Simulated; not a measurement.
## TaN: single-point calculation

TaN (2 atoms in the cell), computed with DFT PBE, scalar-relativistic, plane waves, PAW, no spin polarisation.

The structure derives from an entry of the Crystallography Open Database. It belongs to a series of runs on one base structure; here: strain +0.000 along x and y, -0.080 along z, atoms carried along. Figures and captions count atoms from 1; the log counts them from 0 in places.

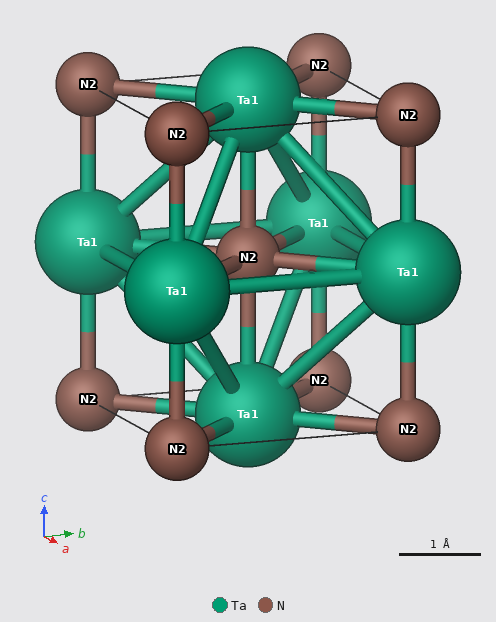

Figure 1. The structure (ball-and-stick view of the cell 2 times as large as that of the calculation, set on its symmetry axes, seen slightly off an axis; atoms are numbered from 1 in the order of the input). An atom can appear more than once, as a periodic image. Near neighbours in the periodic cell (some may lie outside the picture): Ta has 6 N at 2.00 to 2.18 Å and 12 Ta at 2.96 to 3.08 Å; N has 6 Ta at 2.00 to 2.18 Å.

Input file:
```yaml
crystal:
  lattice:
    - [0.0, 2.179, 2.00468]
    - [2.179, 0.0, 2.00468]
    - [2.179, 2.179, 0.0]
  atoms:
    - { symbol: Ta, position: [0.5, 0.5, 0.5] }
    - { symbol: "N", position: [0.0, 0.0, 0.0] }
basis:
  ecutwfc: 420
kpoints:
  mp_grid: { grid: [18, 18, 18] }
hamiltonian:
  xc: pbe
scf:
  occupations: { method: gaussian, width: 0.15 }
output:
  forces: true
  stress: true
  eigenvalues: true
  write_density: true
  write_potential: true
  elf: true
  volumetric_format: npy
```

Run on 1 thread of Intel Xeon (Granite Rapids), 32 GiB of memory available, shared host.

Launch command:
```bash
dft run input.yaml --threads 1 --pin off --max-ram 2560MiB --backend cpu --events-out ev --progress --plain --runs-dir out
```

The program's output:
```
Engine: dft, x86_64-unknown-linux-gnu
Pseudopotentials: kind: paw
Pseudopotential: Ta, paw, valence charge 13, recommended cutoff 420 eV (normal), Ta.paw
Pseudopotential: N, paw, valence charge 5, recommended cutoff 420 eV (normal), N.paw
Functional definition: PBE
  parameter kappa = 0.804
  parameter beta = 0.06672455060314922
  exchange = pbe_x(kappa = kappa, mu = beta*pi^2/3)
  correlation = pbe_c(beta = beta)
Crystal: 2 atoms, lattice volume = 19.037 Å³
Basis set: ecut = 420 eV, 371 PW (Γ), exchange–correlation on 40×40×48 points (8 copies of the dense FFT grid, shifted against one another)
Bands: 13, of which v1, the nominal top of the filled ones, is band 9 counted from 1 (8 counted from 0)
Symmetry: 16 space group operations
Space group: I4/mmm (ITA 139), of the structure as read, at distance tolerance 2.7e-5 Å
k-points: 480 of 5832
Non-local potential: Ta, projectors of the file, l = 0: 3, l = 1: 2, l = 2: 2, l = 3: 1
Non-local potential: N, projectors of the file, l = 0: 2, l = 1: 2, l = 2: 1
PAW form: soft (Blöchl's): semilocal exchange-correlation on the pseudo side does not see the compensation charge
PAW one-centre angular grid: Ta, 590 points (default); XC on 64 Gauss nodes
PAW one-centre angular grid: N, 110 points (default); XC on 64 Gauss nodes
Initial density: superposition of atomic densities (neutral atoms: chi_scale 0, normalization atom), corrected by the library's trained network
Initial wavefunctions: pseudopotential atomic-orbital guess
Functional: x = pbe(κ = 0.804, μ = 0.2195149727645171), c = pbe(β = 0.06672455060314922)
SCF iter   1: F=—  HF=-10317.248406 eV  |F-HF|=—  |Δ(HF+E_count)|=         —  Δρ=5.36e-3  dr2=3.22e-3  ethr=1.77e-3  ⟨swp⟩=5.2  Hψ=73420  notcnv=0  defer=238
automatic band count: the SCF goes on with 17 bands, as 13 were too few: the levels above may hold too much charge
preconditioner: auto → none  [metal: Δε(μ)=0.002 eV  Ē_g=17.034 eV  σ=0.150 eV  W_gap=0.01  n_scr=8 (ndim 8)  ℏωp=26.9 eV  f_vac=0.000  D(μ)=0.74/eV (n_scr^D=8)  sad-step TF]
SCF iter   2: F=—  HF=-10317.247684 eV  |F-HF|=—  |Δ(HF+E_count)|=   7.22e-4  Δρ=3.15e-3  dr2=1.30e-3  ethr=1.79e-5  ⟨swp⟩=1.0  Hψ=12036  notcnv=0  defer=238
SCF iter   3: F=—  HF=-10317.247372 eV  |F-HF|=—  |Δ(HF+E_count)|=   3.12e-4  Δρ=3.74e-4  dr2=1.69e-5  ethr=7.20e-6  ⟨swp⟩=2.6  Hψ=10361  notcnv=0  defer=238
SCF iter   4: F=—  HF=-10317.247363 eV  |F-HF|=—  |Δ(HF+E_count)|=   8.54e-6  Δρ=6.94e-5  dr2=7.21e-7  ethr=9.39e-8  ⟨swp⟩=2.5  Hψ=9891  notcnv=0  defer=238
iter 5 did not close the SCF: its close was put off for the readings that it lacked (scf_convergence_deferred on its scf_iter line)
SCF iter   5: F=-10317.247363 eV  HF=-10317.247363 eV  |F-HF|=6.04e-9  |Δ(HF+E_count)|=   3.07e-7  Δρ=1.14e-5  dr2=1.08e-8  ethr=4.00e-9  ⟨swp⟩=2.3  Hψ=10741  notcnv=0  defer=238
SCF iter   6: F=-10317.247363 eV  HF=-10317.247363 eV  |F-HF|=5.64e-11  |Δ(HF+E_count)|=   1.58e-9  Δρ=1.91e-6  dr2=2.21e-10  ethr=6.02e-11  ⟨swp⟩=8.8  Hψ=45546  notcnv=0
SCF 1 converged in 6 iterations: F = -10317.247363 eV  dr2 = 2.21e-10
  greatest PAW one-centre occupation: 0.999 electrons in one spin orbital (limit 2), on the Ta atom at site 0 (counted from 0), in its partial waves of l = 0
```

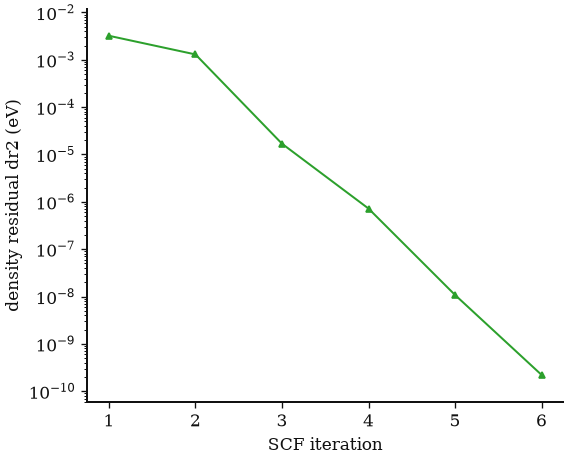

Figure 2. Convergence of the self-consistent field: density residual dr2 against the SCF iteration. The residual falls at every step.

```
SCF converged after 6 iterations
Free energy (F): -10317.247363 eV
Harris-Foulkes:  -10317.247363 eV  (|F-HF|=5.64e-11)
Internal energy: -10317.238985 eV  (E = F + TS)
E sigma→0 (E₀):  -10317.243174 eV
Entropy (-TS):   -0.008378 eV (-4.189 meV/atom)
Fermi energy:    24.405968 eV
--- Per-component energies (eV) ---
  E_band       = 0.053536
  E_kinetic    = 511.699150
  E_local      = -514.465983  (includes V_loc(G=0)·N_el)
  E_nonlocal   = 62.318248
  E_hartree    = 180.924108
  E_xc         = -283.069542
  E_vxc        = -286.541556  (∫ρ·V_xc dr)
  E_paw        = -8526.081751  (= ΣΔE_a)
  E_vpaw       = -134.804996  (= ΣTr[D̂ρ^β])
  E_aug_tail   = 0.000235  (compensation charges beyond the density's cutoff)
  E_ewald      = -1748.563450
  E_smearing   = -0.008378  (= −TS)
  E_closure    = 0.000000  (closes the sum)
  Σ components = -10317.247363   (vs F -10317.247363, Δ=0.00e0)
--- Forces (eV/Å), atoms counted from 1 ---
  atom   1  Ta     0.00000000     0.00000000    -0.00000000
  atom   2  N     -0.00000000     0.00000000     0.00000000
  max |Σ_I F_I| component: 2.45e-29 eV/Å
--- Stress (GPa, compression-positive) ---
       30.652104       0.000000       0.000000
        0.000000      30.652104       0.000000
        0.000000       0.000000     123.517102
  P = ⅓ Tr σ = 61.6071 GPa (616.071 kbar)
--- Band table (eV; the first three rows and the last of 480) ---
  k-point 0: bands = ["-44.8458", "-11.0998", "-11.0527", "-11.0527", "4.6214", "20.0576", "20.0576", "20.7037", "21.6669", "21.6669", "22.7776", "23.8499", "24.0115", "28.2771", "33.6703", "48.8653", "51.3885"]
  k-point 1: bands = ["-44.8429", "-11.1279", "-11.0698", "-11.0587", "4.7165", "19.6325", "19.7128", "20.3225", "21.8646", "21.9382", "22.8658", "24.1947", "24.3912", "28.5242", "33.9386", "47.9867", "50.4056"]
  k-point 2: bands = ["-44.8344", "-11.2447", "-11.0811", "-11.0758", "4.9923", "18.7282", "19.0120", "19.5632", "22.2850", "22.3789", "23.0579", "25.0604", "25.3048", "29.1905", "34.6980", "46.2086", "48.7797"]
  k-point 479: bands = ["-44.6943", "-12.1896", "-11.5837", "-11.5837", "5.8219", "18.0169", "18.4139", "19.2098", "19.2098", "27.0627", "28.5858", "28.5858", "30.3632", "33.3601", "33.7190", "42.6373", "42.6373"]
```

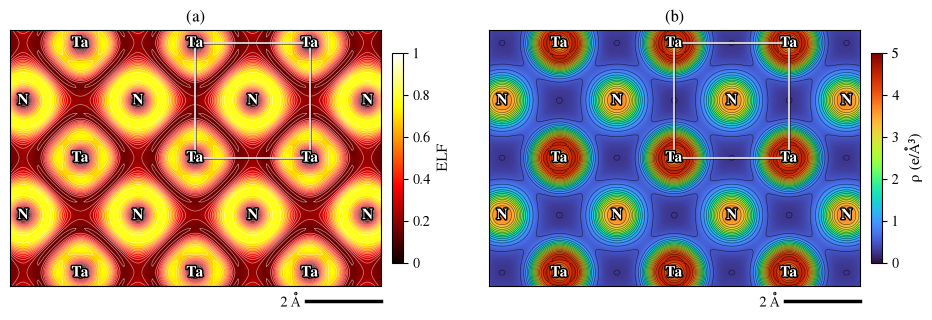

Figure 3. (a) electron localisation function; (b) valence pseudo-density on the (001) plane of the conventional cell. The section cuts through Ta and N sites. Ta–N (2.18 Å): ρ at the midpoint is about 0.56 e/Å³; the ELF is about 0.15 at the midpoint (no shared pair; the contact is polar). Ta–Ta (3.08 Å): ρ is about 0.25 e/Å³ halfway; the ELF is about 0.20 at the midpoint; no shared electron pair. Away from the nuclei the density in this plane falls to 0.25 e/Å³ at its lowest. The strong features right at Ta lie inside the PAW spheres (semicore, d or f shells) and say nothing about bonding. The fields are those of the smooth PAW valence density.

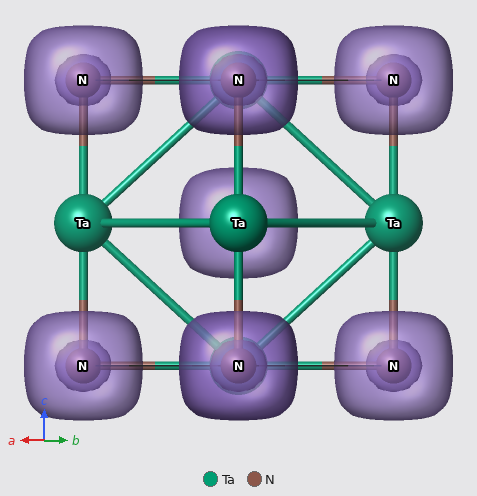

Figure 4. Isosurface of the ELF at 0.6 (purple), seen along [110]. Core shells and regions of very low density are left out. Sticks mark near contacts. The outline is the cell set on symmetry axes. Values along the shortest contacts: Ta–N (2.00 Å): the ELF peaks at about 0.80 in the valence shell of N, 0.6 Å from its nucleus, and drops to about 0.20 between the two atoms; a polar contact without a shared pair, in a metal. Ta–Ta (2.96 Å): the ELF is about 0.20 at the midpoint; no localised pair between them.

Key numbers:

| quantity | value |
| --- | --- |
| outcome | converged |
| space group (tolerance 0.01 Å) | I4/mmm (139) |
| electrons treated | 18 |
| free energy | −10317.2474 eV |
| Fermi energy | 24.406 eV |
| gap on the k-point mesh | none (metallic) |
| pressure | 61.61 GPa |
| largest force (length of the vector) | under 0.001 eV/Å |
| wall time | 5.6 s |
| peak memory | 0.46 GiB |

Spin–orbit coupling is left out, which matters for Ta.
